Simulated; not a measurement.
# CeAl4Si2Rh: parallel and opposed starts

Wanted: the moments of CeAl4Si2Rh and the energy of each order that was tried.

Program: an electronic-structure code. Level of theory: PBE with U = 6 eV on Ce f; plane-wave spin-polarised DFT, collinear, default PAW files, self-consistent single point. Results are calculated unless marked as measured.

**Measured values to reproduce.**

For CeRhAl4Si2, tetragonal KCu4S3 type (ground flux-grown single crystals, 3.2 K), “Magnetic structure of the antiferromagnetic Kondo lattice compounds CeRhAl4Si2 and CeIrAl4Si2” (2015, arxiv:1503.06860) gives, by neutron powder diffraction, magnetic Rietveld: moment (ordered moment per Ce) 1.14 ± 0.02 μB.

This is a report of a sequence of runs, with most program output left out.

In doubt: a part-filled 4f shell, where there is one, can sit in one of many states (steps 2, 3, 4, 5), so energies may not be the lowest and differences between runs may mislead; couplings from runs with rigid moments are approximate, which bears on exchange couplings and what follows from them; derivatives with an open 4f shell can jump between states (in some of the runs), which bears on exchange couplings and what follows from them.

### Step 1. The structure

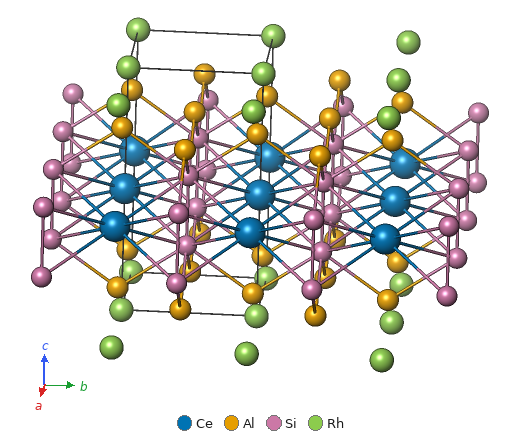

The cell as given, slightly off an axis (cerium blue, aluminium orange, silicon pink, rhodium green). 2×2×1 cells are drawn. Some periodic images of atoms are drawn too.

### Step 2. Run 1 (ferro +)

The first start has every moment pointing the same way.

input.yaml

```yaml
crystal:
  lattice:
    - [4.245376, 0.0, 0.0]
    - [0.0, 4.245376, 0.0]
    - [0.0, 0.0, 7.90682]
  atoms:
    - { symbol: Ce, position: [0.0, 0.0, 0.5], spin: 1.0 }
    - { symbol: Al, position: [0.0, 0.5, 0.829271] }
    - { symbol: Al, position: [0.5, 0.0, 0.829271] }
    - { symbol: Al, position: [0.0, 0.5, 0.170729] }
    - { symbol: Al, position: [0.5, 0.0, 0.170729] }
    - { symbol: Si, position: [0.5, 0.5, 0.64407] }
    - { symbol: Si, position: [0.5, 0.5, 0.35593] }
    - { symbol: Rh, position: [0.0, 0.0, 0.0] }
magnetization:
  spin_polarized: true
kpoints:
  mp_grid: { grid: [10, 10, 6] }
hamiltonian:
  xc: pbe
  hubbard: { sites: [{ species: Ce, l: f, u_eff: 6.0 }] }
scf:
  occupations: { method: fermi_dirac, width: 0.1 }
checkpoint:
  write: ground.run
  compress: false
  write_wavefunctions: false
  write_every: 100000
```

On the command line:

```sh
> dft run input.yaml --threads 4 --pin off --max-ram 8192MiB --backend cpu --events-out ev --progress --plain --runs-dir out
```

The job ended after 59 s (4 threads of Arm Neoverse V2, shared host; peak memory 1.6 GiB).

Site moment by atom:

```tsv
atom	site moment (μB)
Ce1	0.992
Al2	-0.003
Al3	-0.001
Al4	-0.003
Al5	-0.001
Si6	-0.004
Si7	-0.004
Rh8	-0.001
```

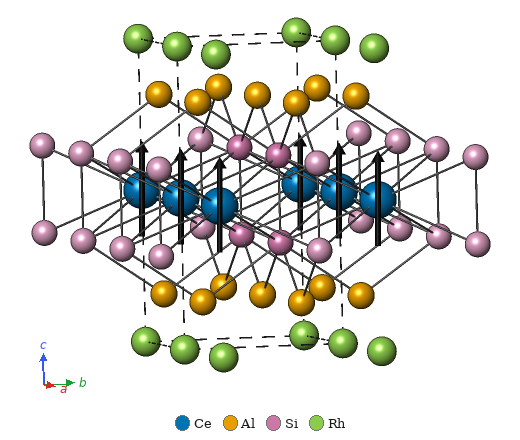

Site moment as arrows, the longest 0.992 μB. Up and down stand for the sign. Arrows give size and sign along the axis of quantisation, drawn up and down the page. 2×1×1 cells are drawn. Some periodic images of atoms are drawn too.

The run ends ferromagnetic, with moments up to 0.992 μB.

### Step 3. Order 2, typed as antiferro q=(0,1/2,0) +−

Wavevectors q are in fractions of the reciprocal vectors of the first cell as typed.

Now an order with opposed moments, at the same cutoff and smearing.

The shells start from the occupation matrices of the lowest run so far, in the hope that the orders share one orbital state.

This order needs a doubled cell of 16 atoms.

input.yaml

```yaml
crystal:
  lattice:
    - [4.245376, 0.0, 0.0]
    - [0.0, 8.490752, 0.0]
    - [0.0, 0.0, 7.90682]
  atoms:
    - { symbol: Ce, position: [0.0, 0.0, 0.5], spin: 1.0 }
    - { symbol: Ce, position: [0.0, 0.5, 0.5], spin: -1.0 }
    - { symbol: Al, position: [0.0, 0.25, 0.829271] }
    - { symbol: Al, position: [0.0, 0.75, 0.829271] }
    - { symbol: Al, position: [0.5, 0.0, 0.829271] }
    - { symbol: Al, position: [0.5, 0.5, 0.829271] }
    - { symbol: Al, position: [0.0, 0.25, 0.170729] }
    - { symbol: Al, position: [0.0, 0.75, 0.170729] }
    - { symbol: Al, position: [0.5, 0.0, 0.170729] }
    - { symbol: Al, position: [0.5, 0.5, 0.170729] }
    - { symbol: Si, position: [0.5, 0.25, 0.64407] }
    - { symbol: Si, position: [0.5, 0.75, 0.64407] }
    - { symbol: Si, position: [0.5, 0.25, 0.35593] }
    - { symbol: Si, position: [0.5, 0.75, 0.35593] }
    - { symbol: Rh, position: [0.0, 0.0, 0.0] }
    - { symbol: Rh, position: [0.0, 0.5, 0.0] }
magnetization:
  spin_polarized: true
kpoints:
  mp_grid: { grid: [10, 5, 6] }
hamiltonian:
  xc: pbe
  hubbard:
    occupation_matrices:
      a0_more:
        matrix:
          - [0.0109, 0.0, 0.0, -0.0003, 0.0, 0.0, 0.0]
          - [0.0, 0.0046, 0.0, 0.0, 0.0, 0.0018, 0.0]
          - [0.0, 0.0, 0.628, 0.0, 0.0, 0.0, -0.4738]
          - [-0.0003, 0.0, 0.0, 0.0088, 0.0, 0.0, 0.0]
          - [0.0, 0.0, 0.0, 0.0, 0.0095, 0.0, 0.0]
          - [0.0, 0.0018, 0.0, 0.0, 0.0, 0.0079, 0.0]
          - [0.0, 0.0, -0.4738, 0.0, 0.0, 0.0, 0.3657]
      a0_less:
        matrix:
          - [0.0101, 0.0, 0.0, 0.0, 0.0, 0.0, 0.0]
          - [0.0, 0.0039, 0.0, 0.0, 0.0, 0.0014, 0.0]
          - [0.0, 0.0, 0.0034, 0.0, 0.0, 0.0, -0.0006]
          - [0.0, 0.0, 0.0, 0.0074, 0.0, 0.0, 0.0]
          - [0.0, 0.0, 0.0, 0.0, 0.0089, 0.0, 0.0]
          - [0.0, 0.0014, 0.0, 0.0, 0.0, 0.0071, 0.0]
          - [0.0, 0.0, -0.0006, 0.0, 0.0, 0.0, 0.0066]
    sites:
      - { site: 0, l: f, u_eff: 6.0, starting_ns: [{ spin: up, occupation_matrix: a0_more }, { spin: down, occupation_matrix: a0_less }] }
      - { site: 1, l: f, u_eff: 6.0, starting_ns: [{ spin: up, occupation_matrix: a0_less }, { spin: down, occupation_matrix: a0_more }] }
scf:
  occupations: { method: fermi_dirac, width: 0.1 }
  lower_state_search: "off"
checkpoint:
  write: ground.run
  compress: false
  write_wavefunctions: false
  write_every: 100000
```

Wall time 70 s (4 threads); peak memory 2.6 GiB.

Site moment by atom:

```tsv
atom	site moment (μB)
Ce1	0.998
Ce2	-0.998
Al3	0.000
Al4	0.000
Al5	0.000
Al6	0.000
Al7	0.000
Al8	0.000
Al9	0.000
Al10	0.000
Si11	0.000
Si12	0.000
Si13	0.000
Si14	0.000
Rh15	0.002
Rh16	-0.002
```

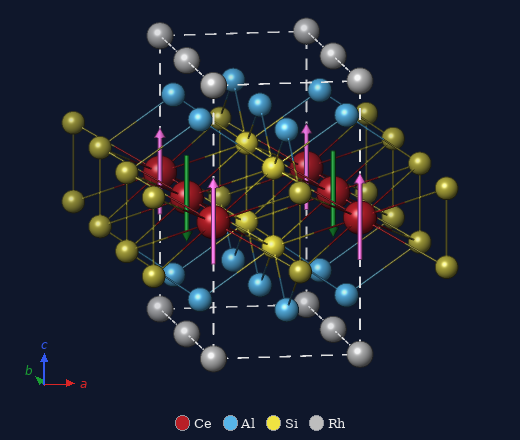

Site moment as arrows, the longest 0.998 μB. Up and down stand for the sign. Arrows give size and sign along the axis of quantisation, drawn up and down the page. The two directions have two colours. Some periodic images of atoms are drawn too.

The run ends antiferromagnetic, with moments up to 0.998 μB, 0.0850 meV an atom below the first run in free energy.

### Step 4. Start 3: antiferro q=(1/2,1/2,0) +−

The density is converged from the given moments; the state reached depends on that start.

The shells start from the occupation matrices of the lowest run so far, in the hope that the orders share one orbital state.

This order needs a doubled cell of 16 atoms.

This run holds the same structure in another cell (a 4.245 → 8.491 Å, b 8.491 → 6.004 Å, γ 90.0 → 45.0°).

input.yaml

```yaml
crystal:
  lattice:
    - [8.490752, 0.0, 0.0]
    - [4.245376, 4.245376, 0.0]
    - [0.0, 0.0, 7.90682]
  atoms:
    - { symbol: Ce, position: [0.0, 0.0, 0.5], spin: 1.0 }
    - { symbol: Ce, position: [0.5, 0.0, 0.5], spin: -1.0 }
    - { symbol: Al, position: [0.75, 0.5, 0.829271] }
    - { symbol: Al, position: [0.25, 0.5, 0.829271] }
    - { symbol: Al, position: [0.25, 0.0, 0.829271] }
    - { symbol: Al, position: [0.75, 0.0, 0.829271] }
    - { symbol: Al, position: [0.75, 0.5, 0.170729] }
    - { symbol: Al, position: [0.25, 0.5, 0.170729] }
    - { symbol: Al, position: [0.25, 0.0, 0.170729] }
    - { symbol: Al, position: [0.75, 0.0, 0.170729] }
    - { symbol: Si, position: [0.0, 0.5, 0.64407] }
    - { symbol: Si, position: [0.5, 0.5, 0.64407] }
    - { symbol: Si, position: [0.0, 0.5, 0.35593] }
    - { symbol: Si, position: [0.5, 0.5, 0.35593] }
    - { symbol: Rh, position: [0.0, 0.0, 0.0] }
    - { symbol: Rh, position: [0.5, 0.0, 0.0] }
magnetization:
  spin_polarized: true
kpoints:
  mp_grid: { grid: [5, 10, 6] }
hamiltonian:
  xc: pbe
  hubbard:
    occupation_matrices:
      a0_more:
        matrix:
          - [0.0111, 0.0, 0.0, -0.0003, 0.0, 0.0, 0.0]
          - [0.0, 0.0045, 0.0, 0.0, 0.0, 0.0017, 0.0]
          - [0.0, 0.0, 0.6271, 0.0, 0.0, 0.0, -0.4741]
          - [-0.0003, 0.0, 0.0, 0.0089, 0.0, 0.0, 0.0]
          - [0.0, 0.0, 0.0, 0.0, 0.0096, 0.0, 0.0]
          - [0.0, 0.0017, 0.0, 0.0, 0.0, 0.008, 0.0]
          - [0.0, 0.0, -0.4741, 0.0, 0.0, 0.0, 0.3664]
      a0_less:
        matrix:
          - [0.0099, 0.0, 0.0, 0.0, 0.0, 0.0, 0.0]
          - [0.0, 0.004, 0.0, 0.0, 0.0, 0.0015, 0.0]
          - [0.0, 0.0, 0.0034, 0.0, 0.0, 0.0, -0.0007]
          - [0.0, 0.0, 0.0, 0.0073, 0.0, 0.0, 0.0]
          - [0.0, 0.0, 0.0, 0.0, 0.0088, 0.0, 0.0]
          - [0.0, 0.0015, 0.0, 0.0, 0.0, 0.007, 0.0]
          - [0.0, 0.0, -0.0007, 0.0, 0.0, 0.0, 0.0067]
    sites:
      - { site: 0, l: f, u_eff: 6.0, starting_ns: [{ spin: up, occupation_matrix: a0_more }, { spin: down, occupation_matrix: a0_less }] }
      - { site: 1, l: f, u_eff: 6.0, starting_ns: [{ spin: up, occupation_matrix: a0_less }, { spin: down, occupation_matrix: a0_more }] }
scf:
  occupations: { method: fermi_dirac, width: 0.1 }
  lower_state_search: "off"
checkpoint:
  write: ground.run
  compress: false
  write_wavefunctions: false
  write_every: 100000
```

Wall time 78 s (4 threads); peak memory 2.6 GiB; 5.1 min of CPU time.

Site moment by atom:

```tsv
atom	site moment (μB)
Ce1	0.993
Ce2	-0.993
Al3	0.000
Al4	0.000
Al5	0.000
Al6	0.000
Al7	0.000
Al8	0.000
Al9	0.000
Al10	0.000
Si11	0.000
Si12	0.000
Si13	0.000
Si14	0.000
Rh15	-0.001
Rh16	0.001
```

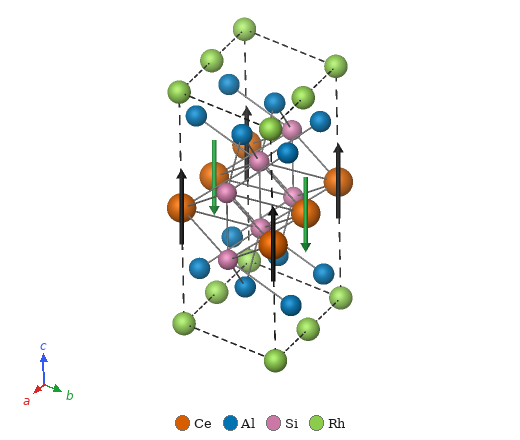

Site moment as arrows, the longest 0.993 μB. Up and down stand for the sign. Arrows give size and sign along the axis of quantisation, drawn up and down the page. The two directions have two colours. Some periodic images of atoms are drawn too.

The run ends antiferromagnetic, with moments up to 0.993 μB, 0.0849 meV an atom above the first run in free energy.

### Step 5. Start 4: ferro +

A self-consistent run from these starting moments shows which magnetic state they lead to.

An open shell under U can end in several orbital states, so this order is run again from the occupation matrices of the lowest run so far.

input.yaml

```yaml
crystal:
  lattice:
    - [4.245376, 0.0, 0.0]
    - [0.0, 4.245376, 0.0]
    - [0.0, 0.0, 7.90682]
  atoms:
    - { symbol: Ce, position: [0.0, 0.0, 0.5], spin: 1.0 }
    - { symbol: Al, position: [0.0, 0.5, 0.829271] }
    - { symbol: Al, position: [0.5, 0.0, 0.829271] }
    - { symbol: Al, position: [0.0, 0.5, 0.170729] }
    - { symbol: Al, position: [0.5, 0.0, 0.170729] }
    - { symbol: Si, position: [0.5, 0.5, 0.64407] }
    - { symbol: Si, position: [0.5, 0.5, 0.35593] }
    - { symbol: Rh, position: [0.0, 0.0, 0.0] }
magnetization:
  spin_polarized: true
kpoints:
  mp_grid: { grid: [10, 10, 6] }
hamiltonian:
  xc: pbe
  hubbard:
    occupation_matrices:
      a0_more:
        matrix:
          - [0.0111, 0.0, 0.0, -0.0003, 0.0, 0.0, 0.0]
          - [0.0, 0.0045, 0.0, 0.0, 0.0, 0.0017, 0.0]
          - [0.0, 0.0, 0.6271, 0.0, 0.0, 0.0, -0.4741]
          - [-0.0003, 0.0, 0.0, 0.0089, 0.0, 0.0, 0.0]
          - [0.0, 0.0, 0.0, 0.0, 0.0096, 0.0, 0.0]
          - [0.0, 0.0017, 0.0, 0.0, 0.0, 0.008, 0.0]
          - [0.0, 0.0, -0.4741, 0.0, 0.0, 0.0, 0.3664]
      a0_less:
        matrix:
          - [0.0099, 0.0, 0.0, 0.0, 0.0, 0.0, 0.0]
          - [0.0, 0.004, 0.0, 0.0, 0.0, 0.0015, 0.0]
          - [0.0, 0.0, 0.0034, 0.0, 0.0, 0.0, -0.0007]
          - [0.0, 0.0, 0.0, 0.0073, 0.0, 0.0, 0.0]
          - [0.0, 0.0, 0.0, 0.0, 0.0088, 0.0, 0.0]
          - [0.0, 0.0015, 0.0, 0.0, 0.0, 0.007, 0.0]
          - [0.0, 0.0, -0.0007, 0.0, 0.0, 0.0, 0.0067]
    sites:
      - { site: 0, l: f, u_eff: 6.0, starting_ns: [{ spin: up, occupation_matrix: a0_more }, { spin: down, occupation_matrix: a0_less }] }
scf:
  occupations: { method: fermi_dirac, width: 0.1 }
  lower_state_search: "off"
checkpoint:
  write: ground.run
  compress: false
  write_wavefunctions: false
  write_every: 100000
```

Wall time 52 s (4 threads); peak memory 1.5 GiB; 3.4 min of CPU time.

The run ends ferromagnetic, with moments up to 0.992 μB.

It ends on the same state as the earlier run of this order.

### Step 6. Energies of the orders

Lowest of the starts tried; no proof of the ground state. Ranking, by row:

```tsv
typed order	final state	order kept	energy over the lowest (meV an atom)	energy (meV a magnetic atom)	largest moment (μB)	net moment (μB a cell)	atoms
antiferro q=(0,1/2,0) +-	antiferromagnetic	yes	0	0	0.998	0	16
ferro +	ferromagnetic	yes	0.085	0.68	0.992	1.002	8
antiferro q=(1/2,1/2,0) +-	antiferromagnetic	yes	0.17	1.359	0.993	0	16
```

### Step 7. Against a Heisenberg model

Couplings from a run on the lowest state (rigid moments), the nearest shells, then any above a tenth of the largest J:

```tsv
pair	distance (Å)	mean J (meV)	range within the shell (meV)
Ce–Ce	4.25	0.111	0.28
Ce–Ce	6.00	-0.0540	0
Ce–Ce	7.91	0.00663	0
Ce–Ce	8.49	8.7e-4	0.039
Ce–Ce	8.97	0.00120	0.0054
Ce–Ce	9.49	-0.00640	0.0061
```

With E = −Σ J e·e over ordered pairs, summed pair by pair out to 9.93 Å, the orders cost (meV a magnetic atom):

```tsv
typed order	self-consistent	from the couplings
antiferro q=(0,1/2,0) +-	0.0	0.0
ferro +	0.7	0.6
antiferro q=(1/2,1/2,0) +-	1.4	1.4
```

### Step 8. Results

| Quantity | Value |
| --- | --- |
| lowest state found | antiferromagnetic (typed antiferro q=(0,1/2,0) +−) |
| largest site moment in that state | 0.998 μB |
| net moment a cell in that state | 0 μB |
| next state | ferromagnetic, 0.680 meV a magnetic atom higher |

Of the runs that finished, the antiferromagnetic state from the start «antiferro q=(0,1/2,0) +−» lies lowest, with moments up to 0.998 μB, 0.68 meV a magnetic atom below the next, a ferromagnetic state. The two lowest states lie so close that the mesh, the functional or spin–orbit coupling could swap them. The moments on Ce change by no more than 1 % between the orders, so they keep their size. A coupling run on the lowest state with moments reads a negative rotation (-0.048 meV a cell at q = (0.00, 0.29, 0.00) of its cell, a point of a coarse mesh), so another order, collinear or not, may lie lower; for orders in the ranking the self-consistent energies outweigh this reading. The couplings rank the orders as the self-consistent runs do; the largest miss is 0.117 meV, on an order at 0.680 meV.

Caveats: Only free energies at a smearing of 0.1 eV are compared; with states at the Fermi level the differences shift at zero width. Only 3 distinct collinear end states were compared; further patterns, canted and longer-period orders are not in the ranking. Computed site moments are spin alone, inside a sphere; measured ones hold the orbital part as well. The cell is a computed entry of a database, at its computed volume; whether it is the phase that this substance takes at low temperature was not checked, so the results belong to this structure alone. The program's own search for lower states was off in the run that this rests on. Compounds of Ce, Sm and Yb can be of mixed valence; a U then imposes a local moment that the real crystal need not have. Open f shells have many stationary orbital fillings and no spin–orbit coupling acts here, so the state need not be the lowest and spin-only moments miss the orbital part.

Comparison with the measured values:

| quantity | measured | PBE with U = 6 eV on Ce f |
| --- | --- | --- |
| moment (Ce) (μB) | 1.14 | 1.00 (-12.5 %) |

Measured values from arxiv:1503.06860 (2015).

How well it matches: The moment is off by -12.5 %. No cell relaxation is part of this session.

[Logs and program files are shortened in this print: banners, set-up blocks, solver, clock and traceback lines can be left out without a mark of their own.]

[Logs are printed without paths, hosts, clocks, repeated set-up lines and the standing remarks that a program may print on its own settings, such as how far it seeks lower states.]

[Hosts, paths, dates, database ids (printed as entryN), source tags and the programs' standing remarks are cut or masked in the printed files.]

[Where a cell is said to come from a database of computed structures, the database is the Materials Project.]
